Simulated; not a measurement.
## BaGaGeH: single-point calculation

- system: BaGaGeH (P3m1, 4 atoms in the cell)
- method: DFT, r2SCAN, PAW with the program's default frozen-core files, scalar-relativistic; levels at fixed fractional wave vectors of a strained or displaced cell, no spin polarisation

The structure derives from an entry of the Crystallography Open Database. It belongs to a series of runs on one base structure; here: film at in-plane strain +0.01. Figures and captions count atoms from 1; the log counts them from 0 in places.

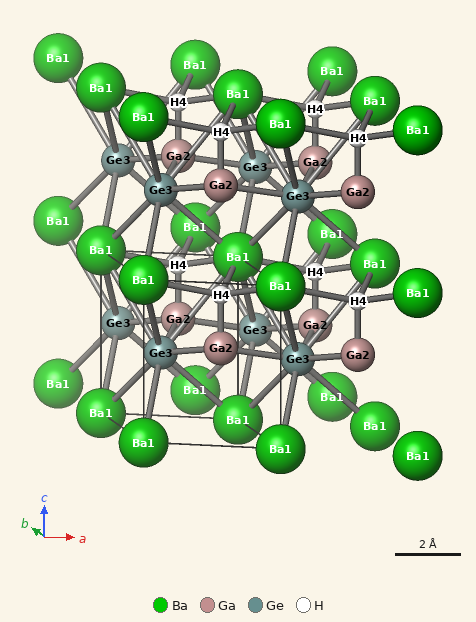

**Figure 1.** The input geometry (ball-and-stick view of the cell of the calculation, repeated 2 × 2 × 2, seen slightly off an axis; atoms are numbered from 1 in the order of the input).

**Input**
```yaml
crystal:
  lattice:
    - [4.37196586969, 0.0, 0.0]
    - [-2.18598293485, 3.78623350763, 0.0]
    - [0.0, 0.0, 5.20227484625]
  atoms:
    - { symbol: Ba, position: [0.0, 0.0, -0.002334191495] }
    - { symbol: Ga, position: [0.666666666667, 0.333333333333, 0.544785108015] }
    - { symbol: Ge, position: [0.333333333333, 0.666666666667, 0.443362725838] }
    - { symbol: H, position: [0.666666666667, 0.333333333333, 0.874086357642] }
kpoints:
  mp_grid: { grid: [6, 6, 4] }
scf:
  occupations: { method: fixed }
  convergence: { dr2_threshold: 1.0e-10 }
hamiltonian:
  xc: r2scan
  pseudopotentials: { kind: paw }
output:
  forces: true
  stress: true
  eigenstates:
    kpoints:
      - [0.0, 0.0, 0.0]
      - [0.0, 0.0, 0.5]
      - [0.5, -0.5, 0.0]
      - [0.0, 0.5, 0.0]
      - [0.5, 0.0, 0.0]
      - [-0.5, 0.0, -0.5]
      - [-0.5, 0.5, 0.5]
      - [0.0, -0.5, 0.5]
  eigenvalues: true
```

Machine: 1 thread of Intel Xeon (Granite Rapids), 64 GiB of memory available, shared host.

Launch command:
```bash
dft run input.yaml --threads 1 --pin off --max-ram 3072MiB --backend cpu --events-out ev --progress --plain --runs-dir out
```

**The program's output**
```
Engine: dft, x86_64-unknown-linux-gnu
Pseudopotentials: kind: paw
Pseudopotential: Ba, paw, valence charge 10, recommended cutoff 500 eV (meta_gga), Ba.paw
Pseudopotential: Ga, paw, valence charge 13, recommended cutoff 500 eV (meta_gga), Ga.paw
Pseudopotential: Ge, paw, valence charge 14, recommended cutoff 500 eV (meta_gga), Ge.paw
Pseudopotential: H, paw, valence charge 1, recommended cutoff 500 eV (meta_gga), H.paw
Functional definition: r2SCAN
  parameter k0 = 0.174
  parameter k1 = 0.065
  parameter a1 = 4.9479
  exchange = r2scan_x(k0 = k0, k1 = k1, a1 = a1)
  correlation = r2scan_c
Crystal: 4 atoms, lattice volume = 86.115 Å³
Basis set: ecut = 500 eV, 2197 PW (Γ), exchange–correlation on 128×128×160 points (64 copies of the dense FFT grid, shifted against one another)
Bands: 23, of which v1, the nominal top of the filled ones, is band 19 counted from 1 (18 counted from 0)
Symmetry: 6 space group operations
Space group: P3m1 (ITA 156), of the structure as read, at distance tolerance 4.4e-5 Å
k-points: 24 of 144 (time reversal used)
Non-local potential: Ba, projectors of the file, l = 0: 3, l = 1: 2, l = 2: 2, l = 3: 2
Non-local potential: Ga, projectors of the file, l = 0: 2, l = 1: 2, l = 2: 3, l = 3: 1
Non-local potential: Ge, projectors of the file, l = 0: 2, l = 1: 2, l = 2: 3, l = 3: 1
Non-local potential: H, projectors of the file, l = 0: 2, l = 1: 1
PAW form: soft (Blöchl's): semilocal exchange-correlation on the pseudo side does not see the compensation charge
PAW frozen core: Ba, regenerated for the run's functional (the file was generated under x = pbe(κ = 0.804, μ = 0.2195149727645171), c = pbe(β = 0.06672455060314922))
PAW frozen core: Ga, regenerated for the run's functional (the file was generated under x = pbe(κ = 0.804, μ = 0.2195149727645171), c = pbe(β = 0.06672455060314922))
PAW frozen core: Ge, regenerated for the run's functional (the file was generated under x = pbe(κ = 0.804, μ = 0.2195149727645171), c = pbe(β = 0.06672455060314922))
PAW one-centre angular grid: Ba, 302 points (default); XC on 160 Gauss nodes
PAW one-centre angular grid: Ga, 590 points (default); XC on 160 Gauss nodes
PAW one-centre angular grid: Ge, 590 points (default); XC on 160 Gauss nodes
PAW one-centre angular grid: H, 302 points (default); XC on 160 Gauss nodes
Initial density: superposition of atomic densities (neutral atoms: chi_scale 0, normalization atom), corrected by the library's trained network
Initial wavefunctions: pseudopotential atomic-orbital guess
Functional: x = r2scan, c = r2scan; τ floored in thin density (d = 2e-4 eV/Å³)
SCF iter   1: F=—  HF=-14075.967254 eV  |F-HF|=—  |Δ(HF+E_count)|=         —  Δρ=7.01e-3  dr2=4.34e-2  dr2_τ=7.88e-3  ethr=1.77e-3  ⟨swp⟩=4.6  Hψ=2222  notcnv=0  defer=45
preconditioner: auto → Resta (q_TF=auto, 2.381 Å⁻¹)  ε∞=3.2  [insulator: Δε(μ)=0.298 eV  Ē_g=13.787 eV  n_scr=20 (ndim 8)  ℏωp=20.4 eV  f_vac=0.000  ε∞_Penn≈3.2]
SCF iter   2: F=—  HF=-14076.023366 eV  |F-HF|=—  |Δ(HF+E_count)|=   5.61e-2  Δρ=2.50e-3  dr2=7.73e-3  dr2_τ=2.44e-4  ethr=1.14e-4  ⟨swp⟩=3.0  Hψ=1271  notcnv=0  defer=45
SCF iter   3: F=—  HF=-14076.022109 eV  |F-HF|=—  |Δ(HF+E_count)|=   1.26e-3  Δρ=1.62e-3  dr2=2.33e-3  dr2_τ=7.64e-5  ethr=2.03e-5  ⟨swp⟩=3.0  Hψ=952  notcnv=0  defer=45
SCF iter   4: F=—  HF=-14076.022053 eV  |F-HF|=—  |Δ(HF+E_count)|=   5.53e-5  Δρ=3.40e-4  dr2=6.52e-5  dr2_τ=4.00e-6  ethr=6.12e-6  ⟨swp⟩=3.0  Hψ=851  notcnv=0  defer=45
SCF iter   5: F=—  HF=-14076.022078 eV  |F-HF|=—  |Δ(HF+E_count)|=   2.46e-5  Δρ=1.47e-4  dr2=1.75e-5  dr2_τ=4.59e-7  ethr=1.72e-7  ⟨swp⟩=2.0  Hψ=984  notcnv=0  defer=45
SCF iter   6: F=—  HF=-14076.022084 eV  |F-HF|=—  |Δ(HF+E_count)|=   5.63e-6  Δρ=4.09e-5  dr2=1.70e-6  dr2_τ=3.25e-8  ethr=4.60e-8  ⟨swp⟩=2.0  Hψ=984  notcnv=0  defer=9
SCF iter   7: F=—  HF=-14076.022085 eV  |F-HF|=—  |Δ(HF+E_count)|=   9.50e-7  Δρ=7.94e-6  dr2=4.62e-8  dr2_τ=5.24e-9  ethr=4.47e-9  ⟨swp⟩=2.0  Hψ=744  notcnv=0  defer=2
SCF iter   8: F=—  HF=-14076.022085 eV  |F-HF|=—  |Δ(HF+E_count)|=   3.03e-8  Δρ=2.03e-6  dr2=4.43e-9  dr2_τ=7.70e-11  ethr=1.22e-10  ⟨swp⟩=2.0  Hψ=913  notcnv=0  defer=2
SCF iter   9: F=—  HF=-14076.022085 eV  |F-HF|=—  |Δ(HF+E_count)|=   2.55e-9  Δρ=3.88e-7  dr2=1.90e-10  dr2_τ=5.33e-12  ethr=1.16e-11  ⟨swp⟩=2.0  Hψ=758  notcnv=0  defer=2
SCF iter  10: F=-14076.022085 eV  HF=-14076.022085 eV  |F-HF|=5.46e-12  |Δ(HF+E_count)|=  1.06e-10  Δρ=1.15e-7  dr2=8.82e-12  dr2_τ=6.81e-13  ethr=1.00e-12  ⟨swp⟩=7.1  Hψ=2898  notcnv=0
SCF 1 converged in 10 iterations: F = -14076.022085 eV  dr2 = 8.82e-12
  greatest PAW one-centre occupation: 0.998 electrons in one spin orbital (limit 2), on the Ge atom at site 2 (counted from 0), in its partial waves of l = 2
```

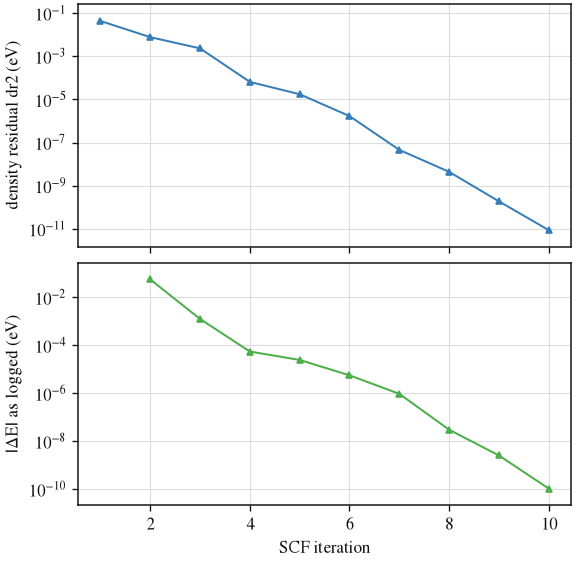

**Figure 2.** Convergence of the self-consistent field: density residual dr2 and size of the energy change against the SCF iteration. The residual falls at every step.

```
NSCF: frozen V_eff on 8 k-points
SCF converged after 10 iterations
Free energy (F): -14076.022085 eV
Harris-Foulkes:  -14076.022085 eV  (|F-HF|=5.46e-12)
Internal energy: -14076.022085 eV  (E = F + TS)
E sigma→0 (E₀):  -14076.022085 eV
Fermi energy:    8.344007 eV
--- Per-component energies (eV) ---
  E_band       = -251.462114
  E_kinetic    = 409.056095
  E_local      = -5141.708046  (includes V_loc(G=0)·N_el)
  E_nonlocal   = 902.402653
  E_hartree    = 2318.537534
  E_xc         = -298.489707
  E_vxc        = -288.560869  (∫ρ·V_xc dr)
  E_paw        = -9288.771819  (= ΣΔE_a)
  E_vpaw       = -784.360582  (= ΣTr[D̂ρ^β])
  E_aug_tail   = -0.000482  (compensation charges beyond the density's cutoff)
  E_vtau       = 14.634021  (kinetic-family band-sum trace: ∫τ·v_τ [+ j·A + Jᵃ·Aᵃ] dr)
  E_ewald      = -2975.379893
  E_core_change = -1.668420  (= ΣΔE_core)
  E_smearing   = -0.000000  (= −TS)
  E_closure    = -0.000000  (closes the sum)
  Σ components = -14076.022085   (vs F -14076.022085, Δ=0.00e0)
--- Forces (eV/Å), atoms counted from 1 ---
  atom   1  Ba    -0.00000000    -0.00000000     0.00000284
  atom   2  Ga     0.00000000     0.00000000     0.00013065
  atom   3  Ge     0.00000000    -0.00000000     0.00015558
  atom   4  H      0.00000000    -0.00000000    -0.00028989
  max |Σ_I F_I| component: 8.17e-7 eV/Å
--- Stress (GPa, compression-positive) ---
       -1.177732       0.000000       0.000000
        0.000000      -1.177732       0.000000
        0.000000       0.000000      -0.006057
  P = ⅓ Tr σ = -0.7872 GPa (-7.872 kbar)
--- Band table (eV; the first three rows and the last of 24) ---
  k-point 0: bands = ["-20.0432", "-15.7959", "-15.7959", "-15.7293", "-15.7293", "-15.7140", "-6.7959", "-6.7163", "-6.7163", "-6.6799", "-6.6799", "-5.0341", "-4.6663", "-4.6663", "-1.8030", "3.6225", "7.3321", "7.8628", "7.8628", "8.9812", "12.0162", "12.0162", "12.7501"]
  k-point 1: bands = ["-20.0414", "-15.7958", "-15.7958", "-15.7293", "-15.7293", "-15.7139", "-6.7936", "-6.7158", "-6.7158", "-6.6808", "-6.6808", "-5.1974", "-4.6619", "-4.6619", "-1.4010", "3.1073", "7.6901", "8.0447", "8.0447", "9.0741", "10.9875", "10.9875", "11.7561"]
  k-point 2: bands = ["-20.0396", "-15.7958", "-15.7958", "-15.7294", "-15.7294", "-15.7138", "-6.7914", "-6.7153", "-6.7153", "-6.6818", "-6.6818", "-5.3395", "-4.6576", "-4.6576", "-0.9603", "2.5702", "8.2787", "8.2787", "8.3440", "8.7190", "10.4155", "10.4155", "11.4221"]
  k-point 23: bands = ["-19.9894", "-15.7951", "-15.7950", "-15.7303", "-15.7290", "-15.7117", "-6.7779", "-6.7328", "-6.7038", "-6.6921", "-6.6765", "-5.1462", "-4.9989", "-4.9663", "0.3882", "1.2011", "4.8929", "5.8938", "7.7516", "12.2014", "12.4097", "12.6746", "13.5319"]
```

**Summary**

```json
{"quantity": "outcome", "value": "converged"}
{"quantity": "space group (tolerance 0.01 Å)", "value": "P3m1 (156)"}
{"quantity": "electrons treated", "value": "38"}
{"quantity": "free energy", "value": "−14076.0221 eV"}
{"quantity": "Fermi energy", "value": "8.344 eV"}
{"quantity": "gap on the k-point mesh", "value": "0.38 eV"}
{"quantity": "pressure", "value": "−0.79 GPa"}
{"quantity": "largest force (length of the vector)", "value": "under 0.001 eV/Å"}
{"quantity": "wall time", "value": "9.6 s"}
{"quantity": "peak memory", "value": "0.57 GiB"}
```
